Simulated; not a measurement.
**Single-point calculation of Hf$_{19}$N$_{20}$O$_{8}$ (charge −1) (part 1 of 2)**

- system: Hf$_{19}$N$_{20}$O$_{8}$ (defect cell, 47 atoms in the cell, total charge −1)
- method: DFT PBE, scalar-relativistic, plane waves, PAW, spin-polarised

The structure derives from a Materials Project entry. Figures and captions count atoms from 1; the log counts them from 0 in places.

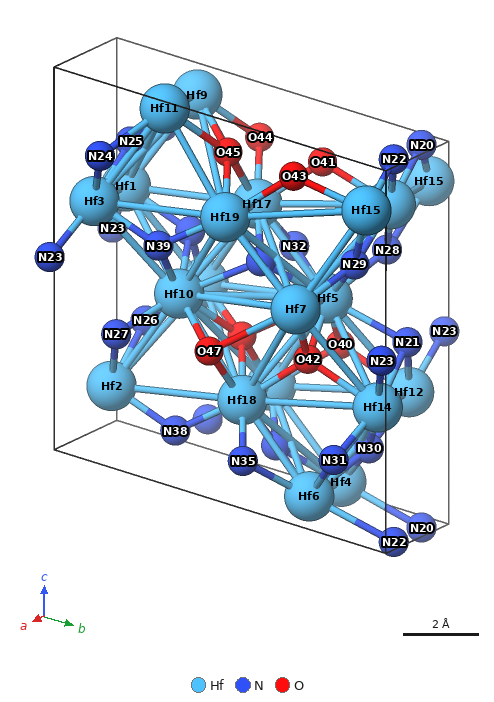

*The input geometry (ball-and-stick view of the cell of the calculation, seen slightly off an axis; atoms are numbered from 1 in the order of the input). An atom can appear more than once, as a periodic image.*

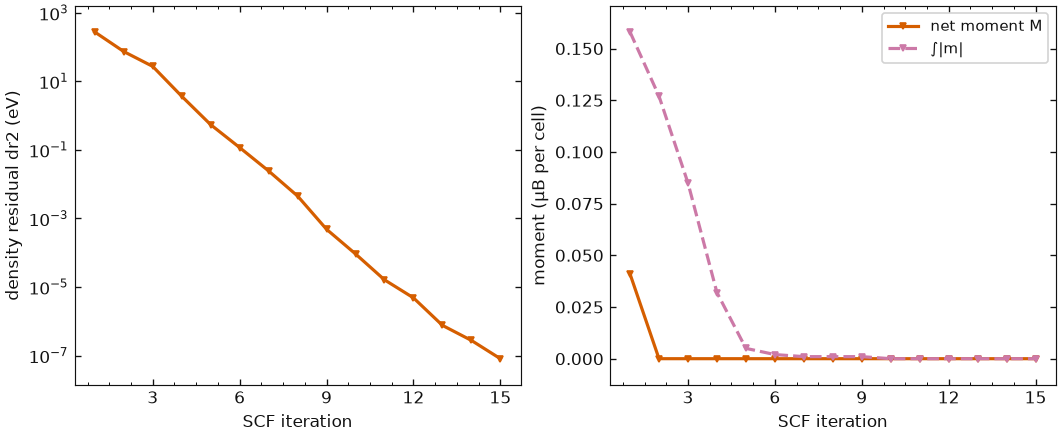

*Convergence of the self-consistent field: density residual dr2 and magnetic moment against the SCF iteration.*

The residual falls at every step. The net moment stays at 0.0 μB per cell, and ∫|m| falls to zero.

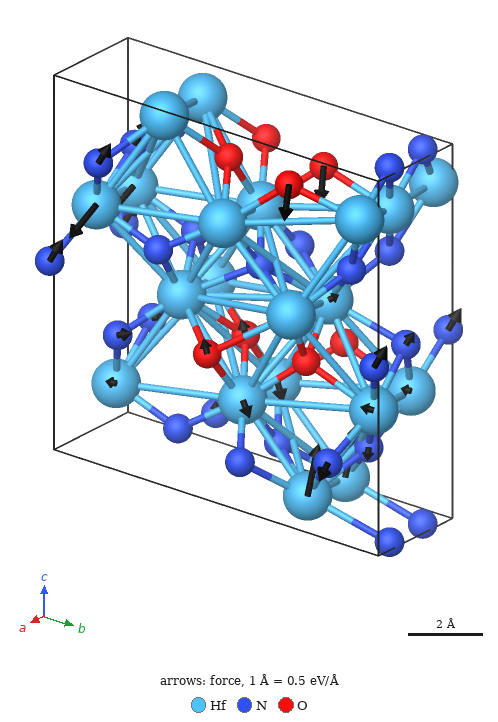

*Forces on the atoms as black arrows (ball-and-stick view of the cell of the calculation, seen slightly off an axis); the smallest are left out.*

The largest act on Hf4 (0.77 eV/Å); Hf6 (0.76 eV/Å); Hf1, Hf3 (0.63 eV/Å); O41 (0.53 eV/Å), among others. Atoms are counted from 1 in the order of the input and aren't labelled in the picture. 

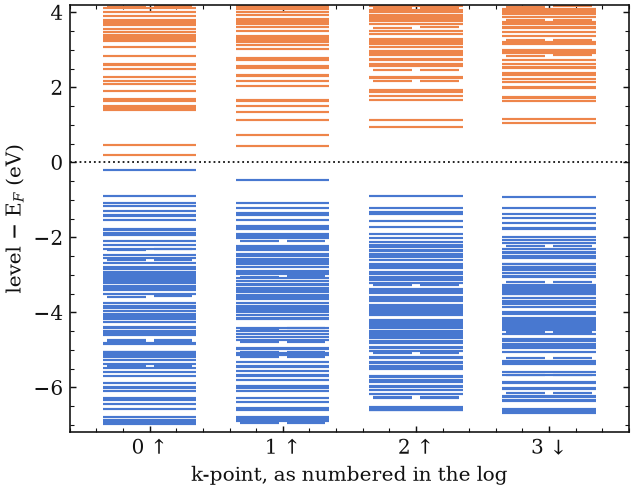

*Kohn–Sham levels near the Fermi level (dotted) at the few k-points that the log prints; levels within 0.02 eV of each other stand side by side.*

The system is metallic on the full mesh.

The input that produced these results follows, with the program's output.

**Input**
```yaml
crystal:
  lattice:
    - [0.0, -6.138284, 0.0]
    - [2.680269, 1.534571, 8.822701]
    - [-10.359552, 0.0, 0.0]
  atoms:
    - { symbol: Hf, position: [0.2698008146, 0.0786704934, 0.6533231378] }
    - { symbol: Hf, position: [0.5186457742, 0.0820948674, 0.1521440657] }
    - { symbol: Hf, position: [0.7687689312, 0.0781088274, 0.6532674571] }
    - { symbol: Hf, position: [0.1763603668, 0.7096839302, 0.0453281447] }
    - { symbol: Hf, position: [0.4276695807, 0.7160425053, 0.5456612695] }
    - { symbol: Hf, position: [0.67818289, 0.7081083668, 0.0454190312] }
    - { symbol: Hf, position: [0.9294761373, 0.7144203443, 0.5552822563] }
    - { symbol: Hf, position: [0.0678644584, 0.274383004, 0.4388995796] }
    - { symbol: Hf, position: [0.3235634485, 0.3037480358, 0.9585804964] }
    - { symbol: Hf, position: [0.5739598612, 0.296551735, 0.4556722843] }
    - { symbol: Hf, position: [0.8280908651, 0.3010633552, 0.9602840726] }
    - { symbol: Hf, position: [0.2260009437, 0.923457364, 0.3412854777] }
    - { symbol: Hf, position: [0.4793078166, 0.9160930491, 0.849871061] }
    - { symbol: Hf, position: [0.734543233, 0.9250534727, 0.3408550778] }
    - { symbol: Hf, position: [0.9848740178, 0.938393253, 0.8784216543] }
    - { symbol: Hf, position: [0.1223696864, 0.4883841406, 0.232305325] }
    - { symbol: Hf, position: [0.3718081693, 0.4936377669, 0.7284447415] }
    - { symbol: Hf, position: [0.6255197928, 0.4966017173, 0.2359073213] }
    - { symbol: Hf, position: [0.8738792012, 0.4921366417, 0.7312489231] }
    - { symbol: "N", position: [0.2571714099, 0.9666774616, 0.0016716009], spin: 0.2 }
    - { symbol: "N", position: [0.4923676896, 0.9686737244, 0.5046006223] }
    - { symbol: "N", position: [0.7271904347, 0.9719313005, 0.0014717806], spin: 0.2 }
    - { symbol: "N", position: [0.9958450567, 0.9859772643, 0.499426226] }
    - { symbol: "N", position: [0.0366968235, 0.1452760417, 0.8100604286] }
    - { symbol: "N", position: [0.535119821, 0.1424274097, 0.8085410628] }
    - { symbol: "N", position: [0.3030268965, 0.1434987338, 0.3232069577], spin: 0.2 }
    - { symbol: "N", position: [0.7669286495, 0.1431545233, 0.3227082973], spin: 0.2 }
    - { symbol: "N", position: [0.2085439033, 0.8535752283, 0.6935983607] }
    - { symbol: "N", position: [0.7161788313, 0.8514550018, 0.6931238668] }
    - { symbol: "N", position: [0.4614930669, 0.8469006, 0.1917891712] }
    - { symbol: "N", position: [0.9580468598, 0.8346133095, 0.1961167667], spin: 0.2 }
    - { symbol: "N", position: [0.1388044837, 0.5606318667, 0.6184700721] }
    - { symbol: "N", position: [0.639918717, 0.5550399008, 0.6152727292] }
    - { symbol: "N", position: [0.3907441006, 0.5538733878, 0.1146510813] }
    - { symbol: "N", position: [0.8849903316, 0.5469549876, 0.1100379042] }
    - { symbol: "N", position: [0.0743748388, 0.2876267327, 0.0864378569], spin: 0.2 }
    - { symbol: "N", position: [0.317629888, 0.2811636856, 0.5952371594] }
    - { symbol: "N", position: [0.5693456951, 0.2838121543, 0.0938558423] }
    - { symbol: "N", position: [0.8221046274, 0.280993902, 0.5957416141] }
    - { symbol: O, position: [0.1723434325, 0.7058797603, 0.4029909749] }
    - { symbol: O, position: [0.4260711796, 0.7004641664, 0.8980206153] }
    - { symbol: O, position: [0.679109641, 0.7039728293, 0.4025395496] }
    - { symbol: O, position: [0.9261387452, 0.7077727425, 0.9008914051] }
    - { symbol: O, position: [0.112793064, 0.4516332445, 0.870859621] }
    - { symbol: O, position: [0.6131557491, 0.450584804, 0.8702867484] }
    - { symbol: O, position: [0.3589069838, 0.4445829713, 0.3683748128] }
    - { symbol: O, position: [0.8634896578, 0.4413806624, 0.3668692408] }
magnetization:
  spin_polarized: true
total_charge: -1
basis:
  ecutwfc: 420
  fft_grid_basis: typed
kpoints:
  mp_grid: { grid: [2, 2, 1] }
hamiltonian:
  xc: pbe
  pseudopotentials: { kind: paw }
scf:
  occupations: { method: gaussian, width: 0.05 }
output:
  forces: true
  stress: false
  eigenvalues: true
  bader: true
  write_density: true
  volumetric_format: npy
  populations: true
```

Run as:
```bash
dft run input.yaml --threads 4 --pin off --max-ram 10240MiB --backend cpu --events-out ev --progress --plain --runs-dir out
```

**What the program printed**
```
Engine: dft, aarch64-unknown-linux-gnu
Pseudopotentials: kind: paw
Pseudopotential: Hf, paw, valence charge 26, recommended cutoff 420 eV (normal), Hf.paw
Pseudopotential: N, paw, valence charge 5, recommended cutoff 420 eV (normal), N.paw
Pseudopotential: O, paw, valence charge 6, recommended cutoff 420 eV (normal), O.paw
Functional definition: PBE
  parameter kappa = 0.804
  parameter beta = 0.06672455060314922
  exchange = pbe_x(kappa = kappa, mu = beta*pi^2/3)
  correlation = pbe_c(beta = beta)
Crystal: 47 atoms, lattice volume = 561.034 Å³
Basis set: ecut = 420 eV, 10957 PW (Γ), exchange–correlation on 90×128×144 points (8 copies of the dense FFT grid, shifted against one another)
Bands: 387, of which v1, the nominal top of the filled ones, is band 322 counted from 1 (321 counted from 0)
Symmetry: 1 space group operations
Space group: P1 (ITA 1), of the structure as read, at distance tolerance 8.2e-5 Å
Magnetic group: BNS 1.1 (UNI 1), of the structure as read, at distance tolerance 8.2e-5 Å
k-points: 4
Non-local potential: Hf, projectors of the file, l = 0: 3, l = 1: 2, l = 2: 2, l = 3: 3
Non-local potential: N, projectors of the file, l = 0: 2, l = 1: 2, l = 2: 1
Non-local potential: O, projectors of the file, l = 0: 2, l = 1: 2, l = 2: 1
PAW form: soft (Blöchl's): semilocal exchange-correlation on the pseudo side does not see the compensation charge
PAW one-centre angular grid: Hf, 590 points (default); XC on 64 Gauss nodes
PAW one-centre angular grid: N, 110 points (default); XC on 64 Gauss nodes
PAW one-centre angular grid: O, 110 points (default); XC on 64 Gauss nodes
Initial density: superposition of atomic densities (chi_scale 0.1, normalization cell, long waves kept (reshape's long-wave potential 0.78 eV rms))
Starting moments: Σ|m| = 1.2 μB on 6 of 47 sites
Initial wavefunctions: pseudopotential atomic-orbital guess
Functional: x = pbe(κ = 0.804, μ = 0.2195149727645171), c = pbe(β = 0.06672455060314922)
SCF iter   1: F=—  HF=-310988.520202 eV  |F-HF|=—  |Δ(HF+E_count)|=         —  Δρ=7.01e-2 (↑6.99e-2 ↓7.01e-2)  dr2=2.74e2  dr2_m=1.07e-1  M=0.041 μB ∫|m|=0.158 μB  β_m=0.30  ethr=3.10e-3  ⟨swp⟩=5.0  Hψ=9148  notcnv=0  defer=263
Mixer restart at iter 1: flushing history
preconditioner: auto → Kerker (q_TF=auto, 2.791 Å⁻¹)  [metal: Δε(μ)=0.025 eV  Ē_g=17.776 eV  σ=0.050 eV  W_gap=0.27  n_scr=218 (ndim 8)  ℏωp=38.6 eV  f_vac=0.008  D(μ)=26.80/eV (n_scr^D=244)]
spin=Collinear: Kerker preconditioning applied to the charge; magnetization (m = ρ↑ − ρ↓) channel mixes plain (no charge-response kernel on spin).
SCF iter   2: F=—  HF=-310977.048840 eV  |F-HF|=—  |Δ(HF+E_count)|=    1.15e1  Δρ=3.11e-2 (↑2.99e-2 ↓3.11e-2)  dr2=7.38e1  dr2_m=5.60e-2  M=0.000 μB ∫|m|=0.127 μB  β_m=0.38  ethr=3.10e-3  ⟨swp⟩=2.0  Hψ=5596  notcnv=0  defer=460
preconditioner: auto → Resta (q_TF=auto, 2.791 Å⁻¹)  ε∞=5.8  [insulator: Δε(μ)=0.835 eV  Ē_g=17.665 eV  σ=0.050 eV  W_gap=1.00  n_scr=218 (ndim 8)  ℏωp=38.6 eV  f_vac=0.008  D(μ)=0.00/eV (n_scr^D=0)  ε∞_Penn≈5.8]
spin=Collinear: Resta preconditioning applied to the charge; magnetization (m = ρ↑ − ρ↓) channel mixes plain (no charge-response kernel on spin).
SCF iter   3: F=—  HF=-310978.899039 eV  |F-HF|=—  |Δ(HF+E_count)|=    1.85e0  Δρ=1.89e-2 (↑1.78e-2 ↓1.89e-2)  dr2=2.72e1  dr2_m=1.51e-2  M=0.000 μB ∫|m|=0.085 μB  β_m=0.52  ethr=3.10e-3  ⟨swp⟩=2.0  Hψ=3933  notcnv=0  defer=464
SCF iter   4: F=—  HF=-310979.339983 eV  |F-HF|=—  |Δ(HF+E_count)|=   4.41e-1  Δρ=8.72e-3 (↑8.72e-3 ↓8.66e-3)  dr2=3.67e0  dr2_m=2.52e-4  M=0.000 μB ∫|m|=0.032 μB  β_m=0.57  ethr=3.10e-3  ⟨swp⟩=3.0  Hψ=4690  notcnv=0  defer=464
SCF iter   5: F=—  HF=-310978.065225 eV  |F-HF|=—  |Δ(HF+E_count)|=    1.27e0  Δρ=5.10e-3 (↑5.03e-3 ↓5.10e-3)  dr2=5.44e-1  dr2_m=1.45e-4  M=-0.000 μB ∫|m|=0.005 μB  β_m=0.68  ethr=5.70e-4  ⟨swp⟩=3.0  Hψ=5342  notcnv=0  defer=474
SCF iter   6: F=—  HF=-310978.455380 eV  |F-HF|=—  |Δ(HF+E_count)|=   3.90e-1  Δρ=1.89e-3 (↑1.88e-3 ↓1.89e-3)  dr2=1.17e-1  dr2_m=6.51e-6  M=-0.000 μB ∫|m|=0.002 μB  β_m=0.68  ethr=8.46e-5  ⟨swp⟩=2.0  Hψ=5346  notcnv=0  defer=474
SCF iter   7: F=—  HF=-310978.453416 eV  |F-HF|=—  |Δ(HF+E_count)|=   1.96e-3  Δρ=7.95e-4 (↑7.95e-4 ↓7.93e-4)  dr2=2.43e-2  dr2_m=1.27e-6  M=-0.000 μB ∫|m|=0.001 μB  β_m=0.73  ethr=1.82e-5  ⟨swp⟩=2.0  Hψ=5608  notcnv=0  defer=474
SCF iter   8: F=—  HF=-310978.451428 eV  |F-HF|=—  |Δ(HF+E_count)|=   1.99e-3  Δρ=4.19e-4 (↑4.16e-4 ↓4.19e-4)  dr2=4.51e-3  dr2_m=1.10e-6  M=-0.000 μB ∫|m|=0.001 μB  β_m=0.68  ethr=3.79e-6  ⟨swp⟩=2.0  Hψ=5652  notcnv=0  defer=474
SCF iter   9: F=—  HF=-310978.450615 eV  |F-HF|=—  |Δ(HF+E_count)|=   8.13e-4  Δρ=1.51e-4 (↑1.51e-4 ↓1.49e-4)  dr2=4.83e-4  dr2_m=1.92e-7  M=-0.000 μB ∫|m|=0.001 μB  β_m=0.69  ethr=7.01e-7  ⟨swp⟩=2.0  Hψ=5652  notcnv=0  defer=474
SCF iter  10: F=—  HF=-310978.450603 eV  |F-HF|=—  |Δ(HF+E_count)|=   1.21e-5  Δρ=7.14e-5 (↑7.14e-5 ↓7.07e-5)  dr2=9.23e-5  dr2_m=4.83e-9  M=0.000 μB ∫|m|=0.000 μB  β_m=0.70  ethr=7.52e-8  ⟨swp⟩=2.0  Hψ=5564  notcnv=0  defer=474
SCF iter  11: F=—  HF=-310978.450657 eV  |F-HF|=—  |Δ(HF+E_count)|=   5.38e-5  Δρ=2.78e-5 (↑2.78e-5 ↓2.78e-5)  dr2=1.62e-5  dr2_m=9.74e-10  M=0.000 μB ∫|m|=0.000 μB  β_m=0.73  ethr=1.44e-8  ⟨swp⟩=2.0  Hψ=5668  notcnv=0  defer=474
SCF iter  12: F=—  HF=-310978.450661 eV  |F-HF|=—  |Δ(HF+E_count)|=   4.87e-6  Δρ=1.39e-5 (↑1.39e-5 ↓1.39e-5)  dr2=4.83e-6  dr2_m=1.51e-10  M=0.000 μB ∫|m|=0.000 μB  β_m=0.74  ethr=2.52e-9  ⟨swp⟩=2.0  Hψ=5564  notcnv=0  defer=474
SCF iter  13: F=—  HF=-310978.450662 eV  |F-HF|=—  |Δ(HF+E_count)|=   9.74e-7  Δρ=5.13e-6 (↑5.13e-6 ↓5.13e-6)  dr2=7.61e-7  dr2_m=7.05e-12  M=0.000 μB ∫|m|=0.000 μB  β_m=0.83  ethr=7.51e-10  ⟨swp⟩=2.0  Hψ=5060  notcnv=0  defer=474
SCF iter  14: F=—  HF=-310978.450663 eV  |F-HF|=—  |Δ(HF+E_count)|=   4.96e-7  Δρ=3.42e-6 (↑3.42e-6 ↓3.42e-6)  dr2=2.77e-7  dr2_m=7.73e-13  M=0.000 μB ∫|m|=0.000 μB  β_m=0.77  ethr=1.18e-10  ⟨swp⟩=2.0  Hψ=5668  notcnv=0  defer=474
SCF iter  15: F=-310978.450663 eV  HF=-310978.450663 eV  |F-HF|=2.42e-8  |Δ(HF+E_count)|=   3.64e-8  Δρ=1.60e-6 (↑1.60e-6 ↓1.60e-6)  dr2=8.11e-8  dr2_m=9.04e-13  M=0.000 μB ∫|m|=0.000 μB  ethr=1.56e-11  ⟨swp⟩=11.5  Hψ=18278  notcnv=0
SCF 1 converged in 15 iterations: F = -310978.450663 eV  dr2 = 8.11e-8
  greatest PAW one-centre occupation: 0.999 electrons in one spin orbital (limit 2), on the Hf atom at site 1 (counted from 0), in its partial waves of l = 0
WARN: the starting moments were not kept: the SCF closed with an absolute magnetisation of 1.9e-6 μB, where they sum to 1.2 μB in size (6 sites). That is at most 0.1 of that sum. Measured as dr2_m measures the in/out step, that magnetisation stands 1.8e-13 eV from none, at or under the dr2_threshold of 1.0e-7 eV: it is no larger than a step whose dr2_m would equal this threshold. The system may hold no moment; this SCF shows only that its start led to no more than that. To try another start: raise the starting moments (crystal.atoms[].spin, magnetization.per_species, magnetization.initial_magnetization, or on a non-collinear deck that types none of these the spinor_matrix: blocks that start its atoms; where the total moment is fixed, keep their sum and leave initial_magnetization as it is; typed ones take the place of any that the run laid by itself, positive ones on a crystal's lanthanoids without a Hubbard term where scf.initial_density.shell_occupations: [] is typed) or, if the notice of its spin-set hold's release reads "site moments contracting" or "site moments show no strong build", lengthen the hold (scf.mixing.spin_hold: { on: { confirm: 4 } }). Each may lead to a state that holds a moment. A second SCF, from the converged charge density, with the starting moments and any scf.initial_density.shell_occupations laid on it anew, would have followed, and was not run: the deck does not ask for one (magnetization.retry_lost_moments is false, the default). To let it run, set magnetization.retry_lost_moments: true and run the deck again, where that key's refused combinations let it; where memory then withholds it, that run's warning says so.
SCF converged after 15 iterations
Magnetization: 0.0000 μB (321.5000 up, 321.5000 down)
Absolute magnetization: 0.0000 μB (∫|ρ↑−ρ↓|, with the PAW one-centre terms)
Spin contamination: 0.0000 ħ² per cell (⟨S²⟩ above its minimum at these occupations)
Per-site moments (μB) at R_I (Å): [(2.687181230903079e-9, 0.8752239938813232), (-2.3116176921009648e-8, 0.8728227161404051), (2.4552943725979947e-9, 0.8753672264475817), (-6.087862310902396e-9, 0.8822080788749526), (-3.1663703286092717e-9, 0.8770282344191409), (-6.125731868649863e-9, 0.8805857033802506), (-5.176065283505607e-10, 0.8928231101180256), (-1.8788620132394027e-8, 0.8995859494671429), (-9.634289370064985e-9, 0.8408890667364693), (-1.5409917886524138e-8, 0.887760730329177), (-1.0578710637436114e-8, 0.8419095405751015), (-1.1898892435374189e-8, 0.8643772916361547), (-1.610597299425158e-8, 0.8576919015862569), (-1.3264778340329006e-8, 0.8571688450440605), (-1.7965946028868272e-8, 0.8408507996758857), (-8.741816437079558e-9, 0.833639270714414), (-1.5241878136079816e-9, 0.8424531441695629), (4.549578351680911e-9, 0.8590650695849236), (-1.2695852765524388e-9, 0.8425792424196126), (1.301554779471292e-7, 0.8408507996758857), (-9.506924877974744e-9, 0.9059654320526125), (1.32906332864143e-7, 0.8412147269084765), (-2.381849013948709e-8, 0.8983973965295624), (-1.65023542922241e-8, 0.902258100404977), (-1.0050267221618959e-8, 0.8966460730383236), (1.3108213189645142e-7, 0.8643772916361547), (1.3598749203260857e-7, 0.8571688450440605), (-2.1222154660250492e-8, 0.9096803995721139), (-1.1259917948785327e-8, 0.9076650699655331), (-5.5080375281758904e-8, 0.8922427635378976), (1.1700711577135976e-7, 0.8742612380584016), (-3.7181284266560724e-9, 0.8690907509311417), (5.201027073253062e-9, 0.8738962718301384), (-2.0466945217120246e-8, 0.8828207629642753), (-2.5094323553272233e-8, 0.8812802139954744), (1.4040549529164121e-7, 0.833639270714414), (-8.289053859822775e-9, 0.8424531441695629), (-2.0627274541505577e-8, 0.8590650695849236), (-6.297925411901552e-9, 0.8425792424196126), (-1.5586101434380501e-9, 0.8770282344191409), (-6.350137976108322e-9, 0.8878586733444557), (-7.445511715289269e-10, 0.8803198556282573), (-7.2752524861969166e-9, 0.8805857033802506), (-1.3130353285581726e-9, 0.9114433037885935), (2.6168686504158103e-9, 0.9134359638160833), (-9.612590911184078e-9, 0.902700149010357), (-1.2573202015959225e-8, 0.9021894602564445)]
Free energy (F): -310978.450663 eV
Harris-Foulkes:  -310978.450663 eV  (|F-HF|=2.42e-8)
Internal energy: -310978.450663 eV  (E = F + TS)
E sigma→0 (E₀):  -310978.450663 eV
Fermi energy:    18.340221 eV
--- Per-component energies (eV) ---
  E_band       = 1166.910612
  E_kinetic    = 12064.033000
  E_local      = -106336.428170  (includes V_loc(G=0)·N_el)
  E_nonlocal   = -22323.140610
  E_hartree    = 49378.438149
  E_xc         = -7515.322810
  E_vxc        = -7369.284679  (∫ρ·V_xc dr)
  E_paw        = -135434.834281  (= ΣΔE_a)
  E_vpaw       = 26374.814276  (= ΣTr[D̂ρ^β])
  E_aug_tail   = 0.021494  (compensation charges beyond the density's cutoff)
  E_ewald      = -100811.217435
  E_smearing   = -0.000000  (= −TS)
  E_closure    = 0.000000  (closes the sum)
  E_deformation_potential = -25.966053  (in the stress; not in F)
  Σ components = -310978.450663   (vs F -310978.450663, Δ=0.00e0)
```

The run behind this (47 atoms in its input) took 4 min of wall time on 4 threads of Arm Neoverse V1, with a peak memory of 4.1 GiB. The host was shared with other jobs. The program was a development build.
